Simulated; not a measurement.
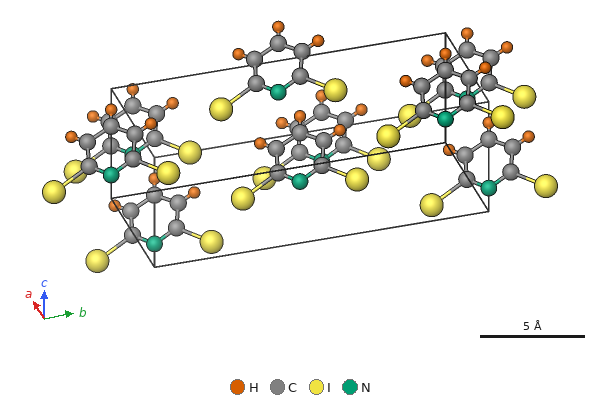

Figure 1. The structure (ball-and-stick view of the cell 4 times as large as that of the calculation, set on its symmetry axes, seen at an oblique angle).

Single-point calculation, with input and output: C₅H₃I₂N

System: C₅H₃I₂N (11 atoms in the cell).
Method: DFT PBE+D3(BJ), scalar-relativistic, plane waves, PAW, no spin polarisation.

The structure derives from an entry of the Crystallography Open Database.

## Input file
```yaml
crystal:
  lattice:
    - [0.0, 8.5055, 3.09795]
    - [3.40195, 0.0, 3.09795]
    - [3.40195, 8.5055, 0.0]
  atoms:
    - { symbol: H, position: [0.2595, 0.4975, 0.5025] }
    - { symbol: H, position: [0.4975, 0.2595, 0.7405] }
    - { symbol: H, position: [0.1914, 0.1914, 0.8086] }
    - { symbol: C, position: [0.608, 0.7396, 0.2604] }
    - { symbol: C, position: [0.7396, 0.608, 0.392] }
    - { symbol: C, position: [0.3793, 0.5213, 0.4787] }
    - { symbol: C, position: [0.5213, 0.3793, 0.6207] }
    - { symbol: C, position: [0.342, 0.342, 0.658] }
    - { symbol: I, position: [0.684308, 0.026092, 0.973908] }
    - { symbol: I, position: [0.026092, 0.684308, 0.315692] }
    - { symbol: "N", position: [0.7865, 0.7865, 0.2135] }
basis:
  ecutwfc: 420
kpoints:
  mp_grid: { grid: [4, 4, 4] }
hamiltonian:
  xc: pbe
  dispersion: d3bj
scf:
  occupations: { method: gaussian, width: 0.1 }
output:
  forces: true
  stress: true
  eigenvalues: true
```

Command:
```bash
dft run input.yaml --threads 2 --pin off --max-ram 5120MiB --backend cpu --events-out ev --progress --plain --runs-dir out
```

## What the program printed
```
Engine: dft, aarch64-unknown-linux-gnu
Pseudopotentials: kind: paw
Pseudopotential: H, paw, valence charge 1, recommended cutoff 420 eV (normal), H.paw
Pseudopotential: C, paw, valence charge 4, recommended cutoff 420 eV (normal), C.paw
Pseudopotential: I, paw, valence charge 17, recommended cutoff 420 eV (normal), I.paw
Pseudopotential: N, paw, valence charge 5, recommended cutoff 420 eV (normal), N.paw
Functional definition: PBE
  parameter kappa = 0.804
  parameter beta = 0.06672455060314922
  exchange = pbe_x(kappa = kappa, mu = beta*pi^2/3)
  correlation = pbe_c(beta = beta)
Crystal: 11 atoms, lattice volume = 179.280 Å³
Basis set: ecut = 420 eV, 3517 PW (Γ), exchange–correlation on 128×64×128 points (8 copies of the dense FFT grid, shifted against one another)
Bands: 42, of which v1, the nominal top of the filled ones, is band 31 counted from 1 (30 counted from 0)
Symmetry: 4 space group operations
Space group: Fmm2 (ITA 42), of the structure as read, at distance tolerance 5.6e-5 Å
k-points: 18 of 64 (time reversal used)
Non-local potential: H, projectors of the file, l = 0: 2, l = 1: 1
Non-local potential: C, projectors of the file, l = 0: 2, l = 1: 2, l = 2: 1
Non-local potential: I, projectors of the file, l = 0: 2, l = 1: 2, l = 2: 2, l = 3: 2
Non-local potential: N, projectors of the file, l = 0: 2, l = 1: 2, l = 2: 1
PAW form: soft (Blöchl's): semilocal exchange-correlation on the pseudo side does not see the compensation charge
PAW one-centre angular grid: H, 110 points (default); XC on 64 Gauss nodes
PAW one-centre angular grid: C, 110 points (default); XC on 64 Gauss nodes
PAW one-centre angular grid: I, 590 points (default); XC on 64 Gauss nodes
PAW one-centre angular grid: N, 110 points (default); XC on 64 Gauss nodes
Initial density: superposition of atomic densities (neutral atoms: chi_scale 0, normalization atom), corrected by the library's trained network
Initial wavefunctions: pseudopotential atomic-orbital guess
Functional: x = pbe(κ = 0.804, μ = 0.2195149727645171), c = pbe(β = 0.06672455060314922)
SCF iter   1: F=—  HF=-16710.104692 eV  |F-HF|=—  |Δ(HF+E_count)|=         —  Δρ=2.68e-3  dr2=6.99e-3  ethr=1.77e-3  ⟨swp⟩=8.1  Hψ=3818  notcnv=0  defer=30
preconditioner: auto → Resta (q_TF=auto, 2.286 Å⁻¹)  ε∞=3.0  [insulator: Δε(μ)=3.072 eV  Ē_g=12.482 eV  σ=0.100 eV  W_gap=1.00  n_scr=34 (ndim 8)  ℏωp=17.5 eV  f_vac=0.107  D(μ)=0.00/eV (n_scr^D=0)  ε∞_Penn≈3.0]
SCF iter   2: F=—  HF=-16710.105182 eV  |F-HF|=—  |Δ(HF+E_count)|=   4.90e-4  Δρ=1.41e-3  dr2=2.47e-3  ethr=1.13e-5  ⟨swp⟩=2.0  Hψ=1265  notcnv=0  defer=37
SCF iter   3: F=—  HF=-16710.105539 eV  |F-HF|=—  |Δ(HF+E_count)|=   3.57e-4  Δρ=6.29e-4  dr2=5.68e-4  ethr=3.99e-6  ⟨swp⟩=2.0  Hψ=923  notcnv=0
automatic band count: iteration 3 solves 38 bands in place of 42: the levels show a gap, and the empty bands left out lie too high to hold charge; the band table lists the bands solved (type scf.n_extra_bands for more)
SCF iter   4: F=—  HF=-16710.105689 eV  |F-HF|=—  |Δ(HF+E_count)|=   1.49e-4  Δρ=1.48e-4  dr2=4.52e-5  ethr=9.16e-7  ⟨swp⟩=2.0  Hψ=956  notcnv=0
SCF iter   5: F=—  HF=-16710.105682 eV  |F-HF|=—  |Δ(HF+E_count)|=   6.16e-6  Δρ=4.66e-5  dr2=4.61e-6  ethr=7.30e-8  ⟨swp⟩=3.0  Hψ=1239  notcnv=0
SCF iter   6: F=—  HF=-16710.105686 eV  |F-HF|=—  |Δ(HF+E_count)|=   3.02e-6  Δρ=1.82e-5  dr2=6.20e-7  ethr=7.44e-9  ⟨swp⟩=2.0  Hψ=990  notcnv=0
SCF iter   7: F=-16710.105686 eV  HF=-16710.105686 eV  |F-HF|=1.02e-8  |Δ(HF+E_count)|=   7.09e-7  Δρ=4.99e-6  dr2=6.36e-8  ethr=1.61e-10  ⟨swp⟩=11.1  Hψ=3393  notcnv=0
SCF 1 converged in 7 iterations: F = -16710.105686 eV  dr2 = 6.36e-8
  greatest PAW one-centre occupation: 0.999 electrons in one spin orbital (limit 2), on the I atom at site 9 (counted from 0), in its partial waves of l = 2
SCF converged after 7 iterations
Free energy (F): -16710.105686 eV
Harris-Foulkes:  -16710.105686 eV  (|F-HF|=1.02e-8)
Internal energy: -16710.105686 eV  (E = F + TS)
E sigma→0 (E₀):  -16710.105686 eV
Fermi energy:    4.436206 eV
--- Per-component energies (eV) ---
  E_band       = -990.105447
  E_kinetic    = 1014.474572
  E_local      = -5894.945999  (includes V_loc(G=0)·N_el)
  E_nonlocal   = 11.726377
  E_hartree    = 2716.872791
  E_xc         = -583.277642
  E_vxc        = -665.075424  (∫ρ·V_xc dr)
  E_paw        = -10259.758146  (= ΣΔE_a)
  E_vpaw       = -890.024269  (= ΣTr[D̂ρ^β])
  E_aug_tail   = -0.005101  (compensation charges beyond the density's cutoff)
  E_ewald      = -3713.830125
  E_disp       = -1.362414  (pairwise vdW)
  E_smearing   = -0.000000  (= −TS)
  E_closure    = -0.000000  (closes the sum)
  Σ components = -16710.105686   (vs F -16710.105686, Δ=0.00e0)
--- Forces (eV/Å), atoms counted from 1 ---
  atom   1  H      0.00000000    -7.47691769    -4.09779607
  atom   2  H     -0.00000000     7.47691769    -4.09779607
  atom   3  H      0.00000000     0.00000000    -8.50694952
  atom   4  C      0.00000000    -0.62664390     0.21552436
  atom   5  C      0.00000000     0.62664390     0.21552436
  atom   6  C     -0.00000000     7.26096864     4.31539180
  atom   7  C      0.00000000    -7.26096864     4.31539180
  atom   8  C      0.00000000     0.00000000     7.12768606
  atom   9  I      0.00000000    -0.27290270     0.20471635
  atom  10  I     -0.00000000     0.27290270     0.20471635
  atom  11  N     -0.00000000    -0.00000000     0.10381065
  max |Σ_I F_I| component: 2.20e-4 eV/Å
--- Stress (GPa, compression-positive) ---
       -0.237486      -0.000000      -0.000000
       -0.000000      13.907738      -0.000000
       -0.000000      -0.000000      12.329118
  P = ⅓ Tr σ = 8.6665 GPa (86.665 kbar)
--- Band table (eV; the first three rows and the last of 18) ---
  k-point 0: bands = ["-41.4658", "-41.4655", "-41.3737", "-41.3735", "-41.3693", "-41.3691", "-41.1112", "-41.1111", "-41.1111", "-41.1109", "-16.2159", "-12.2344", "-11.6687", "-9.6758", "-8.9656", "-7.5516", "-7.3014", "-5.1856", "-4.2028", "-3.1621", "-2.4624", "-2.0400", "-1.4828", "-0.0901", "0.1918", "0.9330", "1.4793", "1.9515", "2.0641", "2.1044", "2.4837", "6.0659", "6.2281", "6.6103", "6.8025", "8.4837", "9.6103", "9.8371"]
  k-point 1: bands = ["-41.4658", "-41.4655", "-41.3737", "-41.3735", "-41.3693", "-41.3691", "-41.1112", "-41.1111", "-41.1110", "-41.1109", "-16.1976", "-12.2758", "-11.6281", "-9.5978", "-9.0720", "-7.4848", "-7.2927", "-5.2150", "-4.1669", "-3.0513", "-2.5210", "-2.2490", "-1.6912", "-0.1805", "0.3851", "0.6119", "1.5482", "1.8802", "1.9952", "2.1821", "2.3861", "6.1601", "6.2848", "6.6065", "7.0060", "9.1583", "9.5408", "10.0454"]
  k-point 2: bands = ["-41.4657", "-41.4657", "-41.3736", "-41.3736", "-41.3692", "-41.3692", "-41.1112", "-41.1112", "-41.1109", "-41.1109", "-16.1789", "-12.3175", "-11.5846", "-9.5107", "-9.1816", "-7.4169", "-7.2931", "-5.2400", "-4.1307", "-2.9790", "-2.5820", "-2.4183", "-1.8086", "-0.3090", "0.3744", "0.5406", "1.3576", "1.7896", "2.0323", "2.2316", "2.4329", "6.2163", "6.4181", "6.7239", "7.1051", "9.4742", "9.7585", "10.1304"]
  k-point 17: bands = ["-41.4658", "-41.4655", "-41.3737", "-41.3735", "-41.3693", "-41.3690", "-41.1112", "-41.1112", "-41.1109", "-41.1108", "-16.1583", "-12.3008", "-11.5401", "-9.3945", "-9.1577", "-7.6079", "-7.3485", "-5.3020", "-4.2176", "-2.9348", "-2.8605", "-2.4378", "-1.3055", "-0.3983", "-0.3037", "1.0668", "1.2032", "1.6641", "1.8702", "2.0053", "2.1778", "5.9698", "6.3741", "6.8400", "7.3384", "9.6716", "10.2396", "10.5357"]
```

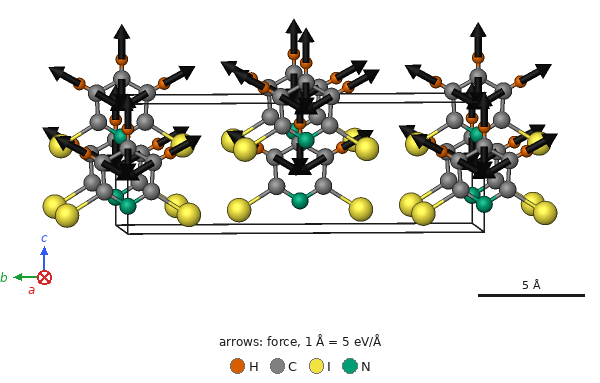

Figure 2. Forces on the atoms as black arrows (ball-and-stick view of the cell 4 times as large as that of the calculation, set on its symmetry axes, seen at an oblique angle); the smallest are left out. The largest act on H1, H2 (8.53 eV/Å); H3 (8.51 eV/Å); C6, C7 (8.45 eV/Å); C8 (7.13 eV/Å). Atoms are counted from 1 in the order of the input and aren't labelled in the picture. The geometry is not a stationary point of this energy.

## Key numbers

| quantity | value |
| --- | --- |
| outcome | converged |
| space group (tolerance 0.01 Å) | Fmm2 (42) |
| electrons treated | 62 |
| free energy | −16710.1057 eV |
| Fermi energy | 4.436 eV |
| gap on the k-point mesh | 3.07 eV |
| pressure | 8.67 GPa |
| largest force (length of the vector) | 8.526 eV/Å |
| hardware | 2 threads of Arm Neoverse V2, 24 GiB of memory available, shared host |
| wall time | 5 s (CPU time 9.6 s) |
| peak memory | 0.47 GiB |
